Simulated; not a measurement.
## Two runs on MnO

System: MnO (4 atoms in the cell).
Method of the first run: DFT PBE, scalar-relativistic, plane waves, PAW, spin-polarised.

The structure derives from an entry of the Crystallography Open Database. Text and figures count atoms from 1; the logs count them from 0 in places.

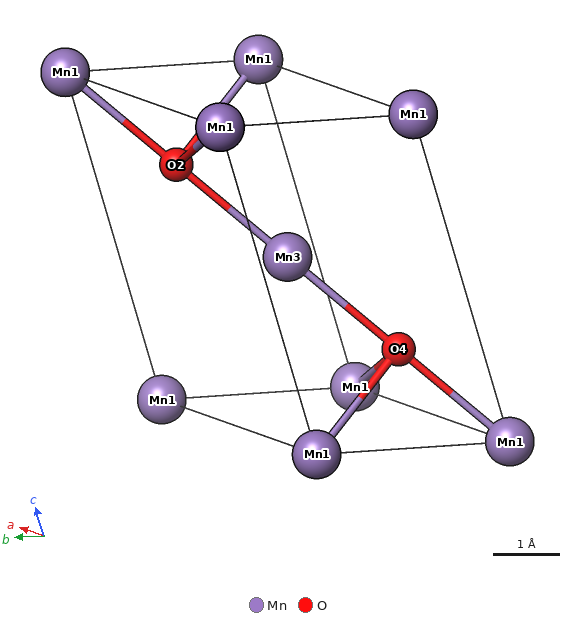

Figure 1. The structure (ball-and-stick view of the reduced cell, seen at an oblique angle; atoms are numbered from 1 in the order of the input).

### Input file, the first run
```yaml
crystal:
  lattice:
    - [-2.2200320392, -2.2200320392, 4.4400640784]
    - [-4.4400640784, -2.2200320392, 2.2200320392]
    - [-2.2200320392, -4.4400640784, 2.2200320392]
  atoms:
    - { symbol: Mn, position: [0.0, 0.0, 0.0], spin: 5.0 }
    - { symbol: O, position: [1.25, -0.75, -0.75] }
    - { symbol: Mn, position: [0.5, 0.5, 0.5], spin: 5.0 }
    - { symbol: O, position: [1.75, -0.25, -0.25] }
basis:
  ecutwfc: 420
  ecutrho_ratio: 4
kpoints:
  mp_grid: { grid: [10, 10, 10] }
hamiltonian:
  xc: pbe
scf:
  occupations: { method: gaussian, width: 0.05 }
  lower_state_search: "off"
output:
  forces: true
  stress: true
  eigenvalues: true
  populations: true
magnetization:
  spin_polarized: true
```

Command:
```bash
dft run input.yaml --threads 2 --pin off --max-ram 5120MiB --backend cpu --events-out ev --progress --plain --runs-dir out
```

Hardware: 2 threads of Intel Xeon @ 2.50GHz (Skylake/Cascade Lake), 189 GiB of memory available, shared host.

### Output, shortened to warnings, some set-up lines, iterations and results (the first run)
```
Basis set: ecut = 420 eV, 845 PW (Γ), FFT grids on a1−a3, a2−a3, a3, exchange–correlation on 48×48×80 points (8 copies of the dense FFT grid, shifted against one another)
Symmetry: 24 space group operations
k-points: 116 of 1000
Initial density: superposition of atomic densities (chi_scale 0.1, normalization cell, long waves kept (reshape's long-wave potential 0.00 eV rms))
[...]
SCF iter   1: F=—  HF=-8936.641256 eV  |F-HF|=—  |Δ(HF+E_count)|=         —  Δρ=1.80e-1 (↑9.45e-2 ↓1.80e-1)  dr2=2.91e1  dr2_m=1.03e0  M=8.124 μB ∫|m|=8.124 μB  β_m=0.30  …
SCF iter   2: F=—  HF=-8932.565881 eV  |F-HF|=—  |Δ(HF+E_count)|=    4.08e0  Δρ=3.15e-2 (↑3.15e-2 ↓2.97e-2)  dr2=1.18e0  dr2_m=8.76e-2  M=9.624 μB ∫|m|=9.624 μB  β_m=0.30  …
SCF iter   3: F=—  HF=-8932.413624 eV  |F-HF|=—  |Δ(HF+E_count)|=   1.52e-1  Δρ=2.26e-2 (↑2.11e-2 ↓2.26e-2)  dr2=5.69e-1  dr2_m=5.73e-2  M=9.613 μB ∫|m|=9.613 μB  β_m=0.65  …
SCF iter   4: F=—  HF=-8932.328608 eV  |F-HF|=—  |Δ(HF+E_count)|=   8.50e-2  Δρ=4.88e-3 (↑4.35e-3 ↓4.88e-3)  dr2=1.82e-2  dr2_m=2.90e-3  M=9.588 μB ∫|m|=9.588 μB  β_m=0.74  …
SCF iter   5: F=—  HF=-8932.342143 eV  |F-HF|=—  |Δ(HF+E_count)|=   1.35e-2  Δρ=3.69e-3 (↑3.69e-3 ↓2.01e-3)  dr2=7.70e-3  dr2_m=5.35e-4  M=9.583 μB ∫|m|=9.583 μB  β_m=0.82  …
SCF iter   6: F=—  HF=-8932.343568 eV  |F-HF|=—  |Δ(HF+E_count)|=   1.43e-3  Δρ=1.52e-3 (↑1.52e-3 ↓1.46e-3)  dr2=2.62e-3  dr2_m=1.41e-5  M=9.578 μB ∫|m|=9.578 μB  β_m=0.69  …
SCF iter   7: F=—  HF=-8932.343225 eV  |F-HF|=—  |Δ(HF+E_count)|=   3.43e-4  Δρ=4.32e-4 (↑4.32e-4 ↓3.03e-4)  dr2=1.40e-4  dr2_m=1.48e-5  M=9.582 μB ∫|m|=9.582 μB  β_m=0.84  …
SCF iter   8: F=—  HF=-8932.343386 eV  |F-HF|=—  |Δ(HF+E_count)|=   1.61e-4  Δρ=1.29e-4 (↑1.29e-4 ↓6.60e-5)  dr2=4.28e-6  dr2_m=2.37e-6  M=9.582 μB ∫|m|=9.582 μB  β_m=0.83  …
SCF iter   9: F=—  HF=-8932.343399 eV  |F-HF|=—  |Δ(HF+E_count)|=   1.24e-5  Δρ=3.71e-5 (↑3.71e-5 ↓1.90e-5)  dr2=3.13e-7  dr2_m=2.30e-7  M=9.582 μB ∫|m|=9.582 μB  β_m=0.92  …
SCF iter  10: F=-8932.343399 eV  HF=-8932.343399 eV  |F-HF|=4.14e-9  |Δ(HF+E_count)|=   3.70e-7  Δρ=2.63e-6 (↑2.08e-6 ↓2.63e-6)  dr2=1.85e-9  dr2_m=1.14e-9  M=9.582 μB …
SCF 1 converged in 10 iterations: F = -8932.343399 eV  dr2 = 1.85e-9
SCF converged after 10 iterations
Magnetization: 9.5815 μB (25.7908 up, 16.2092 down)
Absolute magnetization: 9.5815 μB (∫|ρ↑−ρ↓|, with the PAW one-centre terms)
Spin contamination: 0.0207 ħ² per cell (⟨S²⟩ above its minimum at these occupations)
Per-site moments (μB) at R_I (Å): [(4.057864787495068, 0.9157632161700001), (0.23698185042314046, 0.9157632161700001), (4.057864787495066, 0.9157632161699999), (0.23698185042313977, 0.9157632161699999)]
Free energy (F): -8932.343399 eV
Harris-Foulkes:  -8932.343399 eV  (|F-HF|=4.14e-9)
Internal energy: -8932.341560 eV  (E = F + TS)
E sigma→0 (E₀):  -8932.342480 eV
Entropy (-TS):   -0.001839 eV (-0.460 meV/atom)
Fermi energy:    13.483762 eV
--- Per-component energies (eV) ---
  E_band       = -492.128053
  E_kinetic    = 948.382405
  E_local      = -4454.305471  (includes V_loc(G=0)·N_el)
  E_nonlocal   = 605.446667
  E_hartree    = 1786.373829
  E_xc         = -369.152240
  E_vxc        = -471.590992  (∫ρ·V_xc dr)
  E_paw        = -2932.075744  (= ΣΔE_a)
  E_vpaw       = -692.811451  (= ΣTr[D̂ρ^β])
  E_aug_tail   = 0.004766  (compensation charges beyond the density's cutoff)
  E_ewald      = -4517.015774
  E_smearing   = -0.001839  (= −TS)
  E_closure    = -0.000000  (closes the sum)
  Σ components = -8932.343399   (vs F -8932.343399, Δ=0.00e0)
--- Forces (eV/Å), atoms counted from 1 ---
  atom   1  Mn    -0.00000000     0.00000000     0.00000000
  atom   2  O     -0.00000000     0.00000000     0.00000000
  atom   3  Mn    -0.00000000     0.00000000     0.00000000
  atom   4  O      0.00000000     0.00000000     0.00000000
  max |Σ_I F_I| component: 1.04e-28 eV/Å
--- Stress (GPa, compression-positive) ---
        0.832983       0.024023      -0.024023
        0.024023       0.832983      -0.024023
       -0.024023      -0.024023       0.832983
  P = ⅓ Tr σ = 0.8330 GPa (8.330 kbar)
--- Löwdin populations: 4 sites ---
  site symbol       q [e]    m [muB]
     0     Mn     13.8560     4.4884
     1      O      7.0261     0.2875
     2     Mn     13.8560     4.4884
     3      O      7.0261     0.2875
  spilling = 0.005612 (of n_electrons = 42.000000)
```

The input of the second run differs as follows (lines with − go, lines with + come):
```diff
-    - { symbol: Mn, position: [0.5, 0.5, 0.5], spin: 5.0 }
+    - { symbol: Mn, position: [0.5, 0.5, 0.5], spin: -5.0 }
```

Predict how the results change.

With the same functional and potentials, the second run lies 75.9 meV per atom lower. A gap of 0.86 eV opens on the mesh, where the first run has none. The net moment of the cell goes from 9.58 to 0.00 μB. The pressure goes from 0.83 to −0.15 GPa. The number of SCF iterations is the same. On the same kind of shared host the second run took about 0.56 times as long.

### Output, shortened to warnings, some set-up lines, iterations and results (the second run)
```
Basis set: ecut = 420 eV, 845 PW (Γ), FFT grids on a1−a3, a2−a3, a3, exchange–correlation on 48×48×80 points (8 copies of the dense FFT grid, shifted against one another)
Symmetry: 12 space group operations
k-points: 116 of 1000
Initial density: superposition of atomic densities (chi_scale 0.1, normalization cell, long waves kept (reshape's long-wave potential 0.00 eV rms))
[...]
SCF iter   1: F=—  HF=-8936.855219 eV  |F-HF|=—  |Δ(HF+E_count)|=         —  Δρ=1.34e-1 (↑1.34e-1 ↓1.34e-1)  dr2=2.63e1  dr2_m=5.53e-1  M=0.000 μB ∫|m|=8.028 μB  β_m=0.30  …
SCF iter   2: F=—  HF=-8933.965426 eV  |F-HF|=—  |Δ(HF+E_count)|=    2.89e0  Δρ=6.18e-2 (↑6.18e-2 ↓6.18e-2)  dr2=5.66e0  dr2_m=1.39e-1  M=0.000 μB ∫|m|=9.230 μB  β_m=0.30  …
SCF iter   3: F=—  HF=-8932.626793 eV  |F-HF|=—  |Δ(HF+E_count)|=    1.34e0  Δρ=1.95e-2 (↑1.95e-2 ↓1.95e-2)  dr2=2.88e-1  dr2_m=7.99e-2  M=0.000 μB ∫|m|=9.127 μB  β_m=0.30  …
SCF iter   4: F=—  HF=-8932.611131 eV  |F-HF|=—  |Δ(HF+E_count)|=   1.57e-2  Δρ=1.42e-2 (↑1.42e-2 ↓1.42e-2)  dr2=7.01e-2  dr2_m=4.74e-2  M=0.000 μB ∫|m|=9.070 μB  β_m=0.38  …
SCF iter   5: F=—  HF=-8932.631389 eV  |F-HF|=—  |Δ(HF+E_count)|=   2.03e-2  Δρ=8.58e-3 (↑8.58e-3 ↓8.58e-3)  dr2=2.29e-2  dr2_m=2.03e-2  M=0.000 μB ∫|m|=9.075 μB  β_m=0.54  …
SCF iter   6: F=—  HF=-8932.647080 eV  |F-HF|=—  |Δ(HF+E_count)|=   1.57e-2  Δρ=8.71e-4 (↑8.71e-4 ↓8.71e-4)  dr2=4.13e-4  dr2_m=1.20e-4  M=0.000 μB ∫|m|=9.052 μB  β_m=0.53  …
SCF iter   7: F=—  HF=-8932.646912 eV  |F-HF|=—  |Δ(HF+E_count)|=   1.67e-4  Δρ=5.46e-4 (↑5.46e-4 ↓5.46e-4)  dr2=9.13e-5  dr2_m=8.78e-5  M=0.000 μB ∫|m|=9.050 μB  β_m=0.64  …
SCF iter   8: F=—  HF=-8932.646945 eV  |F-HF|=—  |Δ(HF+E_count)|=   3.32e-5  Δρ=2.04e-4 (↑2.04e-4 ↓2.04e-4)  dr2=1.66e-5  dr2_m=1.11e-5  M=0.000 μB ∫|m|=9.049 μB  β_m=0.80  …
SCF iter   9: F=—  HF=-8932.646953 eV  |F-HF|=—  |Δ(HF+E_count)|=   7.38e-6  Δρ=3.39e-5 (↑3.39e-5 ↓3.39e-5)  dr2=4.13e-7  dr2_m=3.24e-7  M=0.000 μB ∫|m|=9.049 μB  β_m=0.90  …
SCF iter  10: F=-8932.646953 eV  HF=-8932.646953 eV  |F-HF|=1.79e-9  |Δ(HF+E_count)|=   1.77e-7  Δρ=3.18e-6 (↑3.18e-6 ↓3.18e-6)  dr2=2.14e-9  dr2_m=3.30e-9  M=0.000 μB …
SCF 1 converged in 10 iterations: F = -8932.646953 eV  dr2 = 2.14e-9
SCF converged after 10 iterations
Magnetization: 0.0000 μB (21.0000 up, 21.0000 down)
Absolute magnetization: 9.0501 μB (∫|ρ↑−ρ↓|, with the PAW one-centre terms)
Spin contamination: 4.7213 ħ² per cell (⟨S²⟩ above its minimum at these occupations)
Per-site moments (μB) at R_I (Å): [(4.05606773329758, 0.9157632161700001), (4.128149686656058e-16, 0.9157632161700001), (-4.056067733297579, 0.9157632161699999), (-4.110572123377697e-16, 0.9157632161699999)]
Free energy (F): -8932.646953 eV
Harris-Foulkes:  -8932.646953 eV  (|F-HF|=1.79e-9)
Internal energy: -8932.646953 eV  (E = F + TS)
E sigma→0 (E₀):  -8932.646953 eV
Fermi energy:    13.152716 eV
--- Per-component energies (eV) ---
  E_band       = -491.599274
  E_kinetic    = 948.562367
  E_local      = -4455.508208  (includes V_loc(G=0)·N_el)
  E_nonlocal   = 605.424637
  E_hartree    = 1787.381093
  E_xc         = -369.207411
  E_vxc        = -471.628171  (∫ρ·V_xc dr)
  E_paw        = -2932.288418  (= ΣΔE_a)
  E_vpaw       = -693.220652  (= ΣTr[D̂ρ^β])
  E_aug_tail   = 0.004762  (compensation charges beyond the density's cutoff)
  E_ewald      = -4517.015774
  E_smearing   = -0.000000  (= −TS)
  E_closure    = 0.000000  (closes the sum)
  Σ components = -8932.646953   (vs F -8932.646953, Δ=0.00e0)
--- Forces (eV/Å), atoms counted from 1 ---
  atom   1  Mn     0.00000000     0.00000000     0.00000000
  atom   2  O     -0.00000000    -0.00000000     0.00000000
  atom   3  Mn    -0.00000000    -0.00000000     0.00000000
  atom   4  O      0.00000000     0.00000000    -0.00000000
  max |Σ_I F_I| component: 1.77e-28 eV/Å
--- Stress (GPa, compression-positive) ---
       -0.145501      -1.797605       1.797605
       -1.797605      -0.145501       1.797605
        1.797605       1.797605      -0.145501
  P = ⅓ Tr σ = -0.1455 GPa (-1.455 kbar)
--- Löwdin populations: 4 sites ---
  site symbol       q [e]    m [muB]
     0     Mn     13.8541     4.4794
     1      O      7.0317     0.0000
     2     Mn     13.8541    -4.4794
     3      O      7.0317     0.0000
  spilling = 0.005442 (of n_electrons = 42.000000)
```

### The two runs side by side

| quantity | the first run | the second run |
| --- | --- | --- |
| outcome | converged | converged |
| free energy per atom (eV) | −2233.0858 | −2233.1617 |
| energy per atom, smearing taken to zero (eV) | −2233.0856 | −2233.1617 |
| gap on the mesh (eV) | 0.00 | 0.86 |
| net moment of the cell (μB) | 9.58 | 0.00 |
| absolute moment of the cell (μB) | 9.58 | 9.05 |
| pressure (GPa) | 0.83 | −0.15 |
| largest force (eV/Å) | 0.000 | 0.000 |
| SCF iterations | 10 | 10 |
| irreducible k-points | 116 | 116 |
| plane waves at Γ | 845 | 845 |
| wall time (shared host) | 22 s | 13 s |

For the second run: Semilocal DFT without U tends to delocalise the d electrons of such compounds and to underestimate the gap.
